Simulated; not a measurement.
# Optical spectrum of SnS, level by level

Aim: to see which settings the spectrum of SnS depends on, and what each costs.

Calculated with an electronic-structure code; DFT, PBE, plane-wave PAW, default files, scalar-relativistic, independent-particle optical response without local fields.

## (1) Starting point

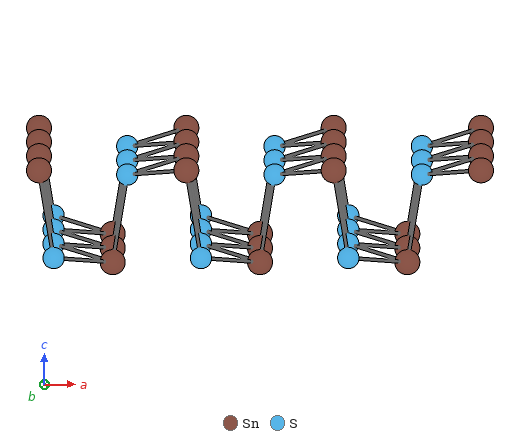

Start, viewed nearly edge on; tin brown, sulfur blue. 3×3×1 cells are drawn. Some periodic images of atoms are drawn too.

The cell holds 4 atoms: 2 Sn and 2 S. Cell: a = 4.334 Å, b = 3.987 Å, c = 29.651 Å, α = 90.0°, β = 90.0°, γ = 90.0°. It derives from SnS. One layer cut from layered SnS. Vacuum lies along c. The height across the vacuum is the one that the program set for its solve, not the one typed.

## (2) Relaxation

Spectra hang on bond lengths, so the cell is first brought to its minimum.

This step: DFT, PBE, plane-wave PAW, default files, scalar-relativistic, relaxation.

The input, input.yaml:

```yaml
crystal:
  lattice:
    - [4.334, 0.0, 0.0]
    - [0.0, 3.987, 0.0]
    - [0.0, 0.0, 18.92544]
  atoms:
    - { symbol: Sn, position: [0.0, 0.0, 0.57728856] }
    - { symbol: Sn, position: [0.5, 0.5, 0.42271144] }
    - { symbol: S, position: [0.0991, 0.0, 0.44034696] }
    - { symbol: S, position: [0.5991, 0.5, 0.55965304] }
  periodic: [true, true, false]
kpoints:
  mp_grid: { grid: [6, 7, 1] }
scf:
  occupations: { method: fermi_dirac, width: 0.05 }
hamiltonian:
  xc: pbe
  pseudopotentials: { kind: paw }
output:
  forces: true
  stress: true
relax:
  f_tol: 0.02
  max_steps: 50
  cell: {}
```

Launch:

```
> dft run input.yaml --threads 4 --pin off --max-ram 8192MiB --backend cpu --events-out ev --progress --plain --runs-dir out
```

Numbers of over 12 decimals in the logs are rounded to 6 here.

Output:

```text
[...]
F+E_penalty+E_count = -13854.19819016 eV   max|allowed force component| = 5.737e-4 eV/Å   (the final SCF, on the basis selected at the relaxed cell)
  cell:  # Å, volume = 522.4662 Å³
    - [4.333210, 0.0, 0.0]
    - [0.0, 4.066407, 0.0]
    - [0.0, 0.0, 29.650880]
  atoms:
    - { symbol: Sn, position: [0.00788337, 0, 0.367282] }
    - { symbol: Sn, position: [0.507883, 0.500000, 0.270994] }
    - { symbol: S, position: [0.091217, 0, 0.280681] }
    - { symbol: S, position: [0.591217, 0.500000, 0.357595] }
[key lines of the parts left out:]
SCF converged after 6 iterations
Free energy (F): -13854.198190 eV
Fermi energy:    -3.954665 eV
P = ½ c Tr σ = -0.0112 N/m
```

The job ended after 26 s (4 threads of Arm Neoverse V2, shared host; peak memory 0.76 GiB).

With the open boundary the program solves in a cell lengthened to 29.7 Å along the normal; volumes below are of that cell.

Step by step:

```
step  energy less that of the first step (eV)  largest force component (eV/Å)  volume (Å³)
   1                                   0.0000                          0.1913       512.36
   2                                  -0.0188                          0.0851       521.30
   3                                  -0.0218                          0.0307       523.67
   4                                  -0.0225                          0.0084       524.89
   5                                  -0.0229                          0.0053       524.86
   6                                  -0.0236                          0.0005       522.47
  7*                                  -0.0240                          0.0006       522.47
```

Relaxation steps marked * repeat the geometry before them on a plane-wave basis chosen anew for their cell, so energy and pressure can jump there.

Forces are held to the 4 operations that the run works with; a distortion that breaks them can't arise in this run.

```csv
cell as run,before,after,change
a (Å),4.334,4.333,-0.0 %
b (Å),3.987,4.066,+2.0 %
```

The atoms that moved most (Å, along periodic axes as changes of fractional coordinates times the final cell, across vacuum about the mean position):

```
atom      dx     dy      dz  length
 Sn2   0.034  0.000   0.035   0.049
 Sn1   0.034  0.000  -0.035   0.049
  S4  -0.034  0.000   0.011   0.036
  S3  -0.034  0.000  -0.011   0.036
```

The relaxed structure:

```xyz
4
Lattice="4.3332 0.0000 0.0000 0.0000 4.0664 0.0000 0.0000 0.0000 29.6509" Properties=species:S:1:pos:R:3
Sn    0.0342    0.0000   10.8902
Sn    2.2008    2.0332    8.0352
S     0.3953    0.0000    8.3224
S     2.5619    2.0332   10.6030
```

The relaxation ends with a largest force component of 5.7e-4 eV/Å.

## (3) Spectrum

With the density converged, the vertical transitions are summed over the zone.

This step: DFT, PBE, plane-wave PAW, default files, scalar-relativistic, independent-particle optical response without local fields.

The input, input.yaml:

```yaml
crystal:
  lattice:
    - [4.333209989, 0.0, 0.0]
    - [0.0, 4.0664074437, 0.0]
    - [0.0, 0.0, 17.86]
  atoms:
    - { symbol: Sn, position: [0.0078833684, 0.0, 0.5799282411] }
    - { symbol: Sn, position: [0.5078833684, 0.5, 0.4200717589] }
    - { symbol: S, position: [0.0912166316, 0.0, 0.4361547751] }
    - { symbol: S, position: [0.5912166316, 0.5, 0.5638452249] }
kpoints:
  mp_grid: { grid: [6, 7, 1] }
scf:
  occupations: { method: fixed }
hamiltonian:
  xc: pbe
  pseudopotentials: { kind: paw }
output:
  optics:
    e_range: [0, 15]
    de: 0.05
    sigma: 0.15
    nscf_kmesh: { grid: [12, 12, 1] }
    bands: { spectra_wanted_up_to: 15 }
```

Output:

```text
[...]
Crystal: 4 atoms, lattice volume = 314.704 Å³
Basis set: ecut = 420 eV, 6141 PW (Γ)
Bands: 24, of which v1, the nominal top of the filled ones, is band 20 counted from 1 (19 counted from 0)
[...]
k-points: 16 of 42 (time reversal used)
[...]
SCF 1 converged in 10 iterations: F = -13854.198187 eV  dr2 = 6.05e-12
[...]
SCF converged after 10 iterations
Free energy (F): -13854.198187 eV
[...]
Fermi energy:    -0.895134 eV
[...]
(head of the table of spectra)
# eps_inf(xx yy zz) = 5.256729 5.265967 3.091285
# eps_inf_bands = all
# eps_inf_summed_bands(xx yy zz) = 5.224602 5.233862 3.059172
# eps_inf_completed(xx yy zz) = 5.256729 5.265967 3.091285
# k_sum = mesh_cells
# eps2_relative_error = 0.0005
# eps_inf_relative_error = 0.0038
# f_sum_n_eff(xx yy zz) = 22.622584 22.631698 22.621754 of n_electrons = 40.000000
# f_sum_n_eff_momentum_only(xx yy zz) = 22.180494 22.206120 22.198196
# n_bands = 88
# n_bands_set_by = photon_energy
# valid_up_to_ev = 20.347193
# evaluated_top_ev = 44.300000
# all_electron_strengths = true
# band_completion = completed
# lanczos_steps = 7
# wanted_up_to_ev = 15.000000
# change_inside_cells = 0.0006 (estimated)
```

It took 84 s on 4 threads; peak memory 1.7 GiB; 5.5 min of CPU time.

Read-outs, printed or worked out from the files:

```
static polarisability along x                         : 6.050 Å
onset (0.5 % absorbance, or the direct gap if higher) : 1.659 eV
strongest absorbance peak                             : 3.268 eV
peak absorbance                                       : 20.77 %
least direct gap on the mesh                          : 1.659 eV
bands summed                                          : 88
spectra valid up to                                   : 20.35 eV
program's estimate of the k-sum error in Im epsilon   : 0.05 %
electrons in the f-sum                                : 22.62
```

The absorbance of the free sheet has structure finer than the step of the table below, so its rows give means over 1 eV, whole bins alone (the curve runs from 0 to 15 eV). Peaks (eV: height): E ∥ x 2.5: 19.0, 3.2: 20.7, 6.8: 10.9, 8.3: 9.06; E ∥ y 2.5: 19.5, 3.3: 20.0, 6.8: 11.1, 8.2: 9.37.

The absorbance of the free sheet by photon energy; means over each step:

| photon energy (eV) | E ∥ x (%) | E ∥ y (%) |
| --- | --- | --- |
| 1 | 0.0231 | 9.0e-4 |
| 2 | 6.35 | 6.01 |
| 3 | 15.5 | 16.0 |
| 4 | 13.7 | 14.4 |
| 5 | 10.2 | 10.7 |
| 6 | 7.86 | 9.12 |
| 7 | 8.22 | 7.79 |
| 8 | 6.48 | 6.90 |
| 9 | 6.84 | 6.62 |
| 10 | 6.06 | 4.68 |
| 11 | 4.85 | 4.01 |
| 12 | 3.13 | 3.08 |
| 13 | 2.55 | 2.40 |
| 14 | 2.03 | 2.05 |

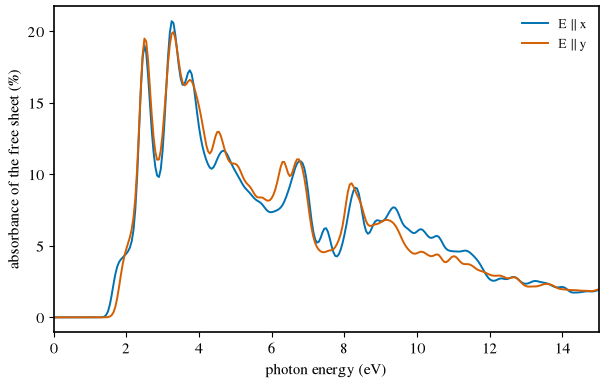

Absorbance of the free sheet against photon energy.

## (4) Functional LDA

Another local or semilocal functional on the same cell shows how much of the result is the choice of functional.

This step: DFT, LDA, plane-wave PAW, default files, scalar-relativistic, independent-particle optical response without local fields.

Edit input.yaml of step 3 so:

```diff
@@ -15,3 +15,3 @@
 hamiltonian:
-  xc: pbe
+  xc: lda
   pseudopotentials: { kind: paw }
```

Output:

```text
[...]
Crystal: 4 atoms, lattice volume = 314.704 Å³
Basis set: ecut = 420 eV, 6141 PW (Γ)
Bands: 24, of which v1, the nominal top of the filled ones, is band 20 counted from 1 (19 counted from 0)
[...]
k-points: 16 of 42 (time reversal used)
[...]
SCF 1 converged in 10 iterations: F = -13499.422592 eV  dr2 = 2.98e-12
[...]
SCF converged after 10 iterations
Free energy (F): -13499.422592 eV
[...]
Fermi energy:    -1.155426 eV
[...]
(head of the table of spectra)
# eps_inf(xx yy zz) = 5.630841 5.646887 3.153796
# eps_inf_bands = all
# eps_inf_summed_bands(xx yy zz) = 5.598753 5.614812 3.121705
# eps_inf_completed(xx yy zz) = 5.630841 5.646887 3.153796
# k_sum = mesh_cells
# eps2_relative_error = 0.0006
# eps_inf_relative_error = 0.0038
# f_sum_n_eff(xx yy zz) = 22.730621 22.738710 22.720572 of n_electrons = 40.000000
# f_sum_n_eff_momentum_only(xx yy zz) = 22.284546 22.307457 22.302951
# n_bands = 88
# n_bands_set_by = photon_energy
# valid_up_to_ev = 20.441203
# evaluated_top_ev = 44.250000
# all_electron_strengths = true
# band_completion = completed
# lanczos_steps = 7
# wanted_up_to_ev = 15.000000
# change_inside_cells = 0.0006 (estimated)
```

Wall time 84 s (4 threads); peak memory 1.7 GiB; 5.5 min of CPU time.

Numbers from this step:

| Property | Result |
| --- | --- |
| static polarisability along x | 6.582 Å |
| onset (0.5 % absorbance, or the direct gap if higher) | 1.549 eV |
| strongest absorbance peak | 3.155 eV |
| peak absorbance | 20.76 % |
| least direct gap on the mesh | 1.549 eV |
| spectra valid up to | 20.44 eV |
| program's estimate of the k-sum error in Im epsilon | 0.06 % |
| electrons in the f-sum | 22.73 |

The absorbance of the free sheet, E ∥ x has structure finer than the step of the table below, so its rows give means over 0.5 eV, whole bins alone (the curve runs from 0 to 15 eV). Peaks (eV: height): base run 2.50: 19.0, 3.25: 20.7, 6.80: 10.9, 8.30: 9.06; functional LDA 2.40: 19.6, 3.15: 20.8, 6.65: 10.0, 7.50: 7.33, 8.25: 8.88.

The runs together, line E ∥ x. Table of absorbance of the free sheet, E ∥ x by photon energy; means over each step:

```
photon energy (eV)  base run (%)  functional LDA (%)
               1.0        3.8e-5             0.00199
               1.5          1.02                1.95
               2.0          4.73                6.14
               2.5          14.9                15.4
               3.0          13.6                16.0
               3.5          17.8                17.5
               4.0          13.7                12.0
               4.5          11.0                11.1
               5.0          10.3                9.47
               5.5          8.45                7.93
               6.0          7.50                7.59
               6.5          9.24                9.78
               7.0          8.48                6.89
               7.5          5.50                6.07
               8.0          6.04                6.58
               8.5          7.38                6.85
               9.0          6.80                6.85
               9.5          7.06                6.85
              10.0          6.03                5.57
              10.5          5.55                5.56
              11.0          4.66                4.55
              11.5          4.35                4.16
              12.0          2.86                2.69
              12.5          2.74                2.58
              13.0          2.47                2.38
              13.5          2.40                2.36
              14.0          2.04                2.04
              14.5          1.77                1.70
```

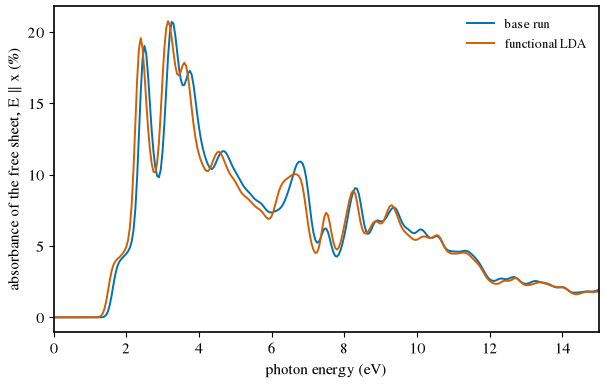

Absorbance of the free sheet, E ∥ x against photon energy.

The static polarisability goes from 6.05 to 6.58 Å, the least direct gap goes from 1.66 to 1.55 eV, the onset goes from 1.66 to 1.55 eV and the strongest peak goes from 3.27 to 3.16 eV, at about the same cost.

## (5) Scissors of 1.5 eV

The gap is opened by hand; the transitions move up and the static response falls.

This step: DFT, PBE, plane-wave PAW, default files, scalar-relativistic, independent-particle optical response without local fields.

Edit input.yaml of step 4 so:

```diff
@@ -15,3 +15,3 @@
 hamiltonian:
-  xc: lda
+  xc: pbe
   pseudopotentials: { kind: paw }
@@ -22,2 +22,3 @@
     sigma: 0.15
+    scissors: 1.5
     nscf_kmesh: { grid: [12, 12, 1] }
```

Output:

```text
[...]
Crystal: 4 atoms, lattice volume = 314.704 Å³
Basis set: ecut = 420 eV, 6141 PW (Γ)
Bands: 24, of which v1, the nominal top of the filled ones, is band 20 counted from 1 (19 counted from 0)
[...]
k-points: 16 of 42 (time reversal used)
[...]
SCF 1 converged in 10 iterations: F = -13854.198187 eV  dr2 = 6.05e-12
[...]
SCF converged after 10 iterations
Free energy (F): -13854.198187 eV
[...]
Fermi energy:    -0.895134 eV
[...]
(head of the table of spectra)
# eps_inf(xx yy zz) = 3.930273 3.957713 2.643851
# eps_inf_bands = all
# eps_inf_summed_bands(xx yy zz) = 3.896536 3.924032 2.610174
# eps_inf_completed(xx yy zz) = 3.930273 3.957713 2.643851
# k_sum = mesh_cells
# eps2_relative_error = 0.0006
# eps_inf_relative_error = 0.0038
# f_sum_n_eff(xx yy zz) = 21.798721 21.805808 21.806419 of n_electrons = 40.000000
# f_sum_n_eff_momentum_only(xx yy zz) = 21.794384 21.814628 21.825119
# n_bands = 79
# n_bands_set_by = photon_energy
# valid_up_to_ev = 20.161295
# evaluated_top_ev = 43.900000
# all_electron_strengths = true
# band_completion = completed
# lanczos_steps = 8
# wanted_up_to_ev = 15.000000
# change_inside_cells = 0.0007 (estimated)
```

Elapsed: 77 s, on 4 threads; peak memory 1.6 GiB.

This step gave:

```
static polarisability along x                         : 4.165 Å
onset (0.5 % absorbance, or the direct gap if higher) : 3.159 eV
strongest absorbance peak                             : 4.764 eV
peak absorbance                                       : 27.28 %
least direct gap on the mesh                          : 3.159 eV
bands summed                                          : 79
spectra valid up to                                   : 20.16 eV
electrons in the f-sum                                : 21.80
```

The absorbance of the free sheet, E ∥ x has structure finer than the step of the table below, so its rows give means over 1 eV, whole bins alone (the curve runs from 0 to 15 eV). Peaks (eV: height): base run 2.5: 19.0, 3.2: 20.7, 6.8: 10.9, 8.3: 9.06; scissors of 1.5 eV 4.0: 26.8, 4.8: 27.2, 8.2: 13.0, 9.8: 10.5.

The runs together, line E ∥ x. Table of absorbance of the free sheet, E ∥ x by photon energy; means over each step:

| photon energy (eV) | base run (%) | scissors of 1.5 eV (%) |
| --- | --- | --- |
| 1 | 0.0231 | 0 |
| 2 | 6.35 | 0 |
| 3 | 15.5 | 2.72 |
| 4 | 13.7 | 16.7 |
| 5 | 10.2 | 22.5 |
| 6 | 7.86 | 14.3 |
| 7 | 8.22 | 10.6 |
| 8 | 6.48 | 10.9 |
| 9 | 6.84 | 6.62 |
| 10 | 6.06 | 8.35 |
| 11 | 4.85 | 7.74 |
| 12 | 3.13 | 6.20 |
| 13 | 2.55 | 4.61 |
| 14 | 2.03 | 2.95 |

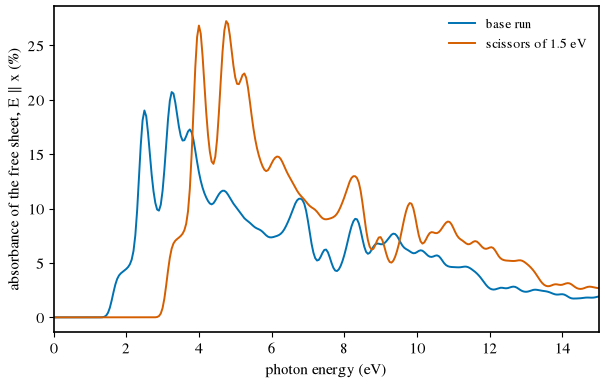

Absorbance of the free sheet, E ∥ x against photon energy.

The static polarisability goes from 6.05 to 4.16 Å, the least direct gap goes from 1.66 to 3.16 eV, the onset goes from 1.66 to 3.16 eV and the strongest peak goes from 3.27 to 4.76 eV, at about the same cost.

## (6) One more variant

In this try the input is made faulty on purpose, to show what that does.

Edit input.yaml of step 5 so:

```diff
@@ -14,2 +14,3 @@
   occupations: { method: fixed }
+  max_iter: 60
 hamiltonian:
@@ -22,4 +23,4 @@
     sigma: 0.15
-    scissors: 1.5
     nscf_kmesh: { grid: [12, 12, 1] }
     bands: { spectra_wanted_up_to: 15 }
+    scheme: cold
```

Output:

```text
Error: YAML parse error: error: line 26 column 13: output.optics.scheme: cold is refused: its kernel is skewed, so a line and its antiresonant partner do not cancel as a pair of levels closes, which can overweight such pairs tenfold and more. Type one of fermi_dirac, gaussian, methfessel_paxton (the default is gaussian). cold is still served as scf.occupations.method
  --> <input>:26:13
   |
24 |     nscf_kmesh: { grid: [12, 12, 1] }
25 |     bands: { spectra_wanted_up_to: 15 }
26 |     scheme: cold
```

Elapsed: 0.02 s, on 4 threads; peak memory 0.023 GiB.

The run ended with an error.

The fault put into the input: cold smearing asked as the line shape (output.optics.scheme = "cold").

The cure is to go back to the base run's input.

(Continued in part 2 of 2.)

[Logs are printed without paths, hosts, clocks, repeated set-up lines and the standing remarks that a program may print on its own settings, such as how far it seeks lower states.]

[Hosts, paths, dates, database ids (printed as entryN), source tags and the programs' standing remarks are cut or masked in the printed files.]
